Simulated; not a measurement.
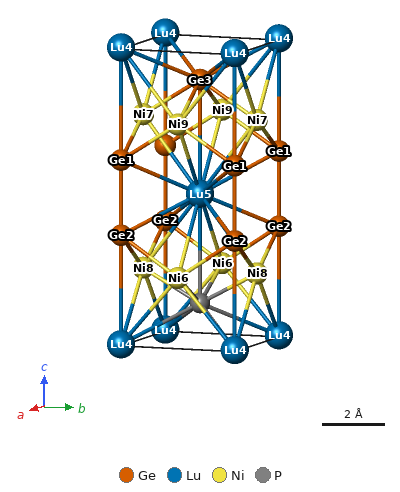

Figure 1. The input geometry (ball-and-stick view of the cell of the calculation, seen slightly off an axis; atoms are numbered from 1 in the order of the input). An atom can appear more than once, as a periodic image.

**Single-point calculation of Lu2Ni4Ge3P**

System: Lu2Ni4Ge3P (P4mm, 10 atoms in the cell).
Method: DFT, revPBE, plane waves, PAW, no spin polarisation.

The structure derives from a Materials Project entry. Figures and captions count atoms from 1; the log counts them from 0 in places.

## What the program printed
```
Engine: dft, aarch64-unknown-linux-gnu
Pseudopotentials: kind: paw
Pseudopotential: Ge, paw, valence charge 14, recommended cutoff 420 eV (normal), Ge.paw
Pseudopotential: Lu, paw, valence charge 25, recommended cutoff 420 eV (normal), Lu.paw
Pseudopotential: Ni, paw, valence charge 18, recommended cutoff 420 eV (normal), Ni.paw
Pseudopotential: P, paw, valence charge 5, recommended cutoff 420 eV (normal), P.paw
Functional definition: revPBE
  parameter kappa = 1.245
  parameter beta = 0.06672455060314922
  exchange = pbe_x(kappa = kappa, mu = beta*pi^2/3)
  correlation = pbe_c(beta = beta)
Crystal: 10 atoms, lattice volume = 153.118 Å³
Basis set: ecut = 420 eV, 3001 PW (Γ), exchange–correlation on 54×54×144 points (8 copies of the dense FFT grid, shifted against one another)
Bands: 102, of which v1, the nominal top of the filled ones, is band 85 counted from 1 (84 counted from 0)
Symmetry: 8 space group operations
Space group: P4mm (ITA 99), of the structure as read, at distance tolerance 5.3e-5 Å
k-points: 45 of 256 (time reversal used)
Non-local potential: Ge, projectors of the file, l = 0: 2, l = 1: 2, l = 2: 3, l = 3: 1
Non-local potential: Lu, projectors of the file, l = 0: 3, l = 1: 2, l = 2: 2, l = 3: 3
Non-local potential: Ni, projectors of the file, l = 0: 3, l = 1: 2, l = 2: 3, l = 3: 1
Non-local potential: P, projectors of the file, l = 0: 2, l = 1: 2, l = 2: 2
PAW form: soft (Blöchl's): semilocal exchange-correlation on the pseudo side does not see the compensation charge
PAW frozen core: Ge, regenerated for the run's functional, and the local potential with it (the file was generated under x = pbe(κ = 0.804, μ = 0.2195149727645171), c = pbe(β = 0.06672455060314922))
PAW frozen core: Lu, regenerated for the run's functional, and the local potential with it (the file was generated under x = pbe(κ = 0.804, μ = 0.2195149727645171), c = pbe(β = 0.06672455060314922))
PAW frozen core: Ni, regenerated for the run's functional, and the local potential with it (the file was generated under x = pbe(κ = 0.804, μ = 0.2195149727645171), c = pbe(β = 0.06672455060314922))
PAW frozen core: P, regenerated for the run's functional, and the local potential with it (the file was generated under x = pbe(κ = 0.804, μ = 0.2195149727645171), c = pbe(β = 0.06672455060314922))
PAW one-centre angular grid: Ge, 590 points (default); XC on 64 Gauss nodes
PAW one-centre angular grid: Lu, 590 points (default); XC on 64 Gauss nodes
PAW one-centre angular grid: Ni, 590 points (default); XC on 64 Gauss nodes
PAW one-centre angular grid: P, 110 points (default); XC on 64 Gauss nodes
Initial density: superposition of atomic densities (neutral atoms: chi_scale 0, normalization atom), corrected by the library's trained network
Initial wavefunctions: pseudopotential atomic-orbital guess
Functional: x = revpbe(κ = 1.245, μ = 0.2195149727645171), c = pbe(β = 0.06672455060314922)
SCF iter   1: F=—  HF=-66517.686555 eV  |F-HF|=—  |Δ(HF+E_count)|=         —  Δρ=8.96e-3  dr2=1.01e-1  ethr=1.77e-3  ⟨swp⟩=5.1  Hψ=19372  notcnv=0  defer=65
preconditioner: auto → Kerker (q_TF=auto, 2.774 Å⁻¹)  [metal: Δε(μ)=0.015 eV  Ē_g=14.387 eV  σ=0.050 eV  W_gap=0.17  n_scr=56 (ndim 8)  ℏωp=34.6 eV  f_vac=0.000  D(μ)=5.73/eV (n_scr^D=56)]
SCF iter   2: F=—  HF=-66517.672036 eV  |F-HF|=—  |Δ(HF+E_count)|=   1.45e-2  Δρ=2.87e-3  dr2=1.99e-2  ethr=6.01e-5  ⟨swp⟩=2.7  Hψ=9462  notcnv=0  defer=478
SCF iter   3: F=—  HF=-66517.670816 eV  |F-HF|=—  |Δ(HF+E_count)|=   1.22e-3  Δρ=7.79e-4  dr2=4.68e-3  ethr=1.18e-5  ⟨swp⟩=2.3  Hψ=5992  notcnv=0  defer=478
SCF iter   4: F=—  HF=-66517.670769 eV  |F-HF|=—  |Δ(HF+E_count)|=   4.68e-5  Δρ=5.51e-4  dr2=1.44e-3  ethr=2.77e-6  ⟨swp⟩=2.0  Hψ=7110  notcnv=0  defer=478
SCF iter   5: F=—  HF=-66517.670313 eV  |F-HF|=—  |Δ(HF+E_count)|=   4.57e-4  Δρ=1.77e-4  dr2=3.17e-4  ethr=8.55e-7  ⟨swp⟩=2.7  Hψ=7336  notcnv=0  defer=478
SCF iter   6: F=—  HF=-66517.670282 eV  |F-HF|=—  |Δ(HF+E_count)|=   3.05e-5  Δρ=3.28e-4  dr2=1.49e-4  ethr=1.87e-7  ⟨swp⟩=2.0  Hψ=7491  notcnv=0  defer=478
SCF iter   7: F=—  HF=-66517.670244 eV  |F-HF|=—  |Δ(HF+E_count)|=   3.85e-5  Δρ=5.24e-5  dr2=9.91e-6  ethr=8.82e-8  ⟨swp⟩=2.0  Hψ=6450  notcnv=0  defer=478
SCF iter   8: F=—  HF=-66517.670287 eV  |F-HF|=—  |Δ(HF+E_count)|=   4.35e-5  Δρ=7.76e-5  dr2=4.92e-6  ethr=5.86e-9  ⟨swp⟩=2.9  Hψ=9429  notcnv=0  defer=479
SCF iter   9: F=—  HF=-66517.670286 eV  |F-HF|=—  |Δ(HF+E_count)|=   1.32e-6  Δρ=1.81e-5  dr2=3.30e-7  ethr=2.91e-9  ⟨swp⟩=2.0  Hψ=7335  notcnv=0  defer=479
SCF iter  10: F=—  HF=-66517.670286 eV  |F-HF|=—  |Δ(HF+E_count)|=   2.01e-7  Δρ=8.87e-6  dr2=1.27e-7  ethr=5.92e-11  ⟨swp⟩=12.6  Hψ=31306  notcnv=0
SCF iter  11: F=-66517.670286 eV  HF=-66517.670286 eV  |F-HF|=3.12e-8  |Δ(HF+E_count)|=   2.41e-8  Δρ=3.81e-6  dr2=4.08e-8  ethr=5.92e-11  ⟨swp⟩=5.6  Hψ=20104  notcnv=0
SCF 1 converged in 11 iterations: F = -66517.670286 eV  dr2 = 4.08e-8
  greatest PAW one-centre occupation: 1.001 electrons in one spin orbital (limit 2), on the Ni atom at site 7 (counted from 0), in its partial waves of l = 1
```

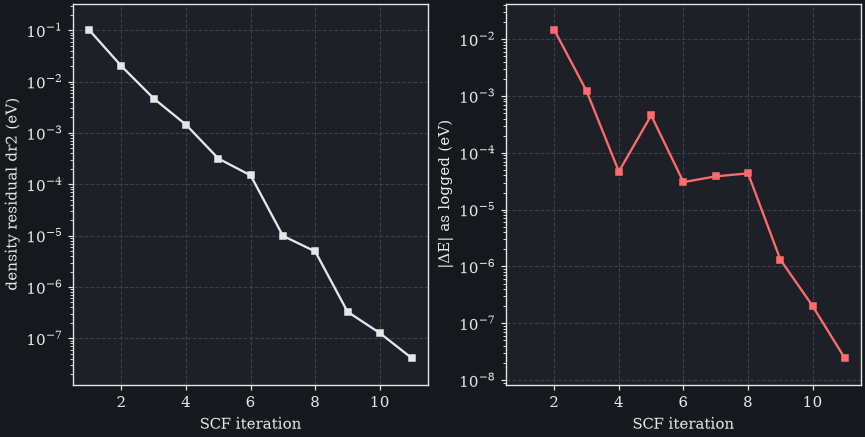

Figure 2. Convergence of the self-consistent field: density residual dr2 and size of the energy change against the SCF iteration. The residual falls at every step.

```
SCF converged after 11 iterations
Free energy (F): -66517.670286 eV
Harris-Foulkes:  -66517.670286 eV  (|F-HF|=3.12e-8)
Internal energy: -66517.662752 eV  (E = F + TS)
E sigma→0 (E₀):  -66517.666519 eV
Entropy (-TS):   -0.007534 eV (-0.753 meV/atom)
Fermi energy:    15.893129 eV
--- Per-component energies (eV) ---
  E_band       = -1310.265216
  E_kinetic    = 2387.900615
  E_local      = -34845.445073  (includes V_loc(G=0)·N_el)
  E_nonlocal   = 4990.810465
  E_hartree    = 14867.559177
  E_xc         = -1071.994937
  E_vxc        = -1218.278542  (∫ρ·V_xc dr)
  E_paw        = -27955.274978  (= ΣΔE_a)
  E_vpaw       = -2360.362000  (= ΣTr[D̂ρ^β])
  E_aug_tail   = 0.002983  (compensation charges beyond the density's cutoff)
  E_ewald      = -24890.450148
  E_core_change = -0.770855  (= ΣΔE_core)
  E_smearing   = -0.007534  (= −TS)
  E_closure    = -0.000000  (closes the sum)
  Σ components = -66517.670286   (vs F -66517.670286, Δ=0.00e0)
--- Forces (eV/Å), atoms counted from 1 ---
  atom   1  Ge     0.00000000     0.00000000    -0.07079842
  atom   2  Ge     0.00000000     0.00000000     0.06336884
  atom   3  Ge    -0.00000000     0.00000000     0.07377409
  atom   4  Lu     0.00000000     0.00000000    -0.00839749
  atom   5  Lu     0.00000000     0.00000000     0.00062639
  atom   6  Ni    -0.00000000     0.00000000     0.00941463
  atom   7  Ni    -0.00000000     0.00000000    -0.00175242
  atom   8  Ni     0.00000000     0.00000000     0.00941463
  atom   9  Ni     0.00000000     0.00000000    -0.00175242
  atom  10  P      0.00000000     0.00000000    -0.07388328
  max |Σ_I F_I| component: 1.45e-5 eV/Å
--- Stress (GPa, compression-positive) ---
        2.524693       0.000000       0.000000
        0.000000       2.524693       0.000000
        0.000000       0.000000       2.435564
  P = ⅓ Tr σ = 2.4950 GPa (24.950 kbar)
--- Band table (eV; the first three rows and the last of 45) ---
  k-point 0: bands = ["-87.4828", "-87.4786", "-87.3677", "-87.3634", "-47.8802", "-47.8802", "-47.8635", "-47.8579", "-47.7795", "-47.7795", "-47.7581", "-47.7526", "-47.7253", "-47.7253", "-47.6897", "-47.6897", "-40.4507", "-40.4035", "-11.1306", "-11.1306", "-11.1089", "-11.0776", "-11.0629", "-11.0629", "-8.5226", "-8.4787", "-8.4636", "-8.4636", "-8.4459", "-8.4459", "-8.4276", "-8.4068", "-8.3956", "-8.3799", "-8.3397", "-8.3397", "-8.3292", "-8.3090", "-8.2875", "3.0380", "4.7954", "5.4458", "7.8854", "9.6347", "10.7362", "10.7362", "10.7884", "10.7981", "10.8039", "10.8068", "10.8068", "10.8273", "10.8273", "10.8397", "10.8519", "10.8519", "10.8543", "10.8646", "11.0379", "11.6931", "11.6931", "12.6003", "12.6003", "12.8657", "12.9535", "13.0985", "13.0985", "13.1192", "13.1910", "13.3819", "13.6735", "13.6735", "14.2000", "14.2294", "14.4653", "14.5379", "14.5379", "14.6907", "14.9115", "14.9115", "15.0802", "15.2036", "15.4538", "15.7938", "16.3872", "17.3073", "17.3073", "18.0181", "18.5176", "18.5917", "18.5917", "18.8278", "18.9865", "19.0932", "19.8314", "19.8438", "20.2044", "20.5421", "20.9632", "20.9632", "21.6800", "21.6800"]
  k-point 1: bands = ["-87.4828", "-87.4786", "-87.3677", "-87.3634", "-47.8802", "-47.8802", "-47.8635", "-47.8579", "-47.7795", "-47.7795", "-47.7581", "-47.7526", "-47.7253", "-47.7253", "-47.6897", "-47.6897", "-40.4507", "-40.4035", "-11.1306", "-11.1306", "-11.1088", "-11.0777", "-11.0629", "-11.0629", "-8.5225", "-8.4787", "-8.4636", "-8.4636", "-8.4460", "-8.4460", "-8.4276", "-8.4068", "-8.3956", "-8.3799", "-8.3397", "-8.3397", "-8.3292", "-8.3090", "-8.2875", "3.0651", "4.5532", "5.8523", "7.4708", "9.9990", "10.7362", "10.7362", "10.7612", "10.7887", "10.8040", "10.8068", "10.8068", "10.8272", "10.8272", "10.8392", "10.8518", "10.8518", "10.8542", "10.8758", "11.0708", "11.6927", "11.6927", "12.5965", "12.5965", "12.8664", "12.9163", "13.1042", "13.1185", "13.1221", "13.1221", "13.4481", "13.6454", "13.6454", "14.0408", "14.3145", "14.4674", "14.5550", "14.5550", "14.6907", "14.8864", "14.8864", "15.0802", "15.2036", "15.2791", "15.6515", "16.2940", "17.4536", "17.4536", "18.1092", "18.4167", "18.4167", "18.7066", "18.8343", "19.0866", "19.2668", "19.9566", "19.9933", "20.2409", "20.8087", "20.8087", "21.0366", "21.1858", "21.4188"]
  k-point 2: bands = ["-87.4828", "-87.4786", "-87.3677", "-87.3634", "-47.8802", "-47.8802", "-47.8635", "-47.8579", "-47.7795", "-47.7795", "-47.7581", "-47.7526", "-47.7253", "-47.7253", "-47.6897", "-47.6897", "-40.4507", "-40.4035", "-11.1306", "-11.1306", "-11.1087", "-11.0778", "-11.0629", "-11.0629", "-8.5224", "-8.4787", "-8.4636", "-8.4636", "-8.4460", "-8.4460", "-8.4276", "-8.4068", "-8.3956", "-8.3799", "-8.3397", "-8.3397", "-8.3292", "-8.3090", "-8.2876", "3.0948", "4.3932", "6.3521", "6.9369", "10.3526", "10.6958", "10.7362", "10.7362", "10.7889", "10.8041", "10.8069", "10.8069", "10.8271", "10.8271", "10.8387", "10.8518", "10.8518", "10.8542", "10.8940", "11.0944", "11.6924", "11.6924", "12.5928", "12.5928", "12.8670", "12.9079", "12.9696", "13.1177", "13.1478", "13.1478", "13.5571", "13.6148", "13.6148", "13.8566", "14.4683", "14.5486", "14.5754", "14.5754", "14.6908", "14.7240", "14.8581", "14.8581", "15.0802", "15.2036", "15.9494", "16.0840", "17.6936", "17.6936", "18.1306", "18.1417", "18.1417", "18.6867", "18.8411", "19.0796", "19.4982", "20.1062", "20.2147", "20.6317", "20.8227", "20.8227", "21.1861", "21.1861", "21.3389"]
  k-point 44: bands = ["-87.4807", "-87.4807", "-87.3655", "-87.3655", "-47.8957", "-47.8610", "-47.8606", "-47.8606", "-47.7989", "-47.7648", "-47.7552", "-47.7552", "-47.7356", "-47.7140", "-47.7015", "-47.6800", "-40.4479", "-40.4007", "-11.1963", "-11.1963", "-11.1279", "-11.1279", "-11.0920", "-11.0634", "-8.5190", "-8.4765", "-8.4667", "-8.4667", "-8.4473", "-8.4473", "-8.4174", "-8.4063", "-8.3852", "-8.3805", "-8.3426", "-8.3426", "-8.3193", "-8.3084", "-8.2855", "4.2218", "5.9656", "7.3771", "8.2251", "9.7733", "9.7733", "10.5613", "10.5613", "10.7934", "10.7934", "10.8156", "10.8181", "10.8181", "10.8191", "10.8278", "10.8493", "10.8493", "10.8519", "10.8658", "10.8725", "10.8725", "10.8889", "11.7529", "12.5575", "12.5575", "12.5867", "12.6844", "12.7821", "12.9605", "12.9605", "13.4770", "13.5240", "13.5240", "13.5389", "13.6476", "13.6476", "14.1540", "14.1931", "14.1931", "14.3381", "14.3904", "14.3904", "14.4356", "14.4503", "15.3398", "15.3398", "15.5246", "15.5246", "17.3167", "17.4895", "19.5700", "19.5914", "20.7642", "20.7853", "20.8308", "20.8308", "20.8917", "20.9514", "20.9514", "21.1861", "21.3456", "22.1481", "22.2525"]
```

This output came from the following input.

## The input
```yaml
crystal:
  lattice:
    - [3.9651413151, 0.0, 0.0]
    - [0.0, 3.9651413151, 0.0]
    - [0.0, 0.0, 9.7388638079]
  atoms:
    - { symbol: Ge, position: [0.0, 0.0, 0.626031913] }
    - { symbol: Ge, position: [0.0, 0.0, 0.3727208582] }
    - { symbol: Ge, position: [0.5, 0.5, 0.8818536902] }
    - { symbol: Lu, position: [0.0, 0.0, 0.0054869654] }
    - { symbol: Lu, position: [0.5, 0.5, 0.4972466656] }
    - { symbol: Ni, position: [0.0, 0.5, 0.2384905431] }
    - { symbol: Ni, position: [0.5, 0.0, 0.7553550385] }
    - { symbol: Ni, position: [0.5, 0.0, 0.2384905431] }
    - { symbol: Ni, position: [0.0, 0.5, 0.7553550385] }
    - { symbol: P, position: [0.5, 0.5, 0.1289677443] }
kpoints:
  mp_grid: { grid: [8, 8, 4] }
hamiltonian:
  xc: revpbe
scf:
  occupations: { method: gaussian, width: 0.05 }
  lower_state_search: standard
output:
  forces: true
  eigenvalues: true
  stress: true
```

Run as:
```bash
dft run input.yaml --threads 8 --pin off --max-ram 14336MiB --backend cpu --events-out ev --progress --plain --runs-dir out
```

## Key numbers

| quantity | value |
| --- | --- |
| outcome | converged |
| space group (tolerance 0.01 Å) | P4mm (99) |
| electrons treated | 169 |
| free energy | −66517.6703 eV |
| Fermi energy | 15.893 eV |
| gap on the k-point mesh | none (metallic) |
| pressure | 2.49 GPa |
| largest force (length of the vector) | 0.074 eV/Å |
| hardware | 8 threads of Arm Neoverse V1, 24 GiB of memory available, shared host |
| wall time | 18 s (CPU time 2.3 min) |
| peak memory | 1.2 GiB |

Settings chosen away from the usual ones: hamiltonian.xc set to revpbe (from pbe); scf.lower_state_search set to standard; basis.ecutwfc removed. The run has no spin polarisation, so a magnetic state may lie lower.
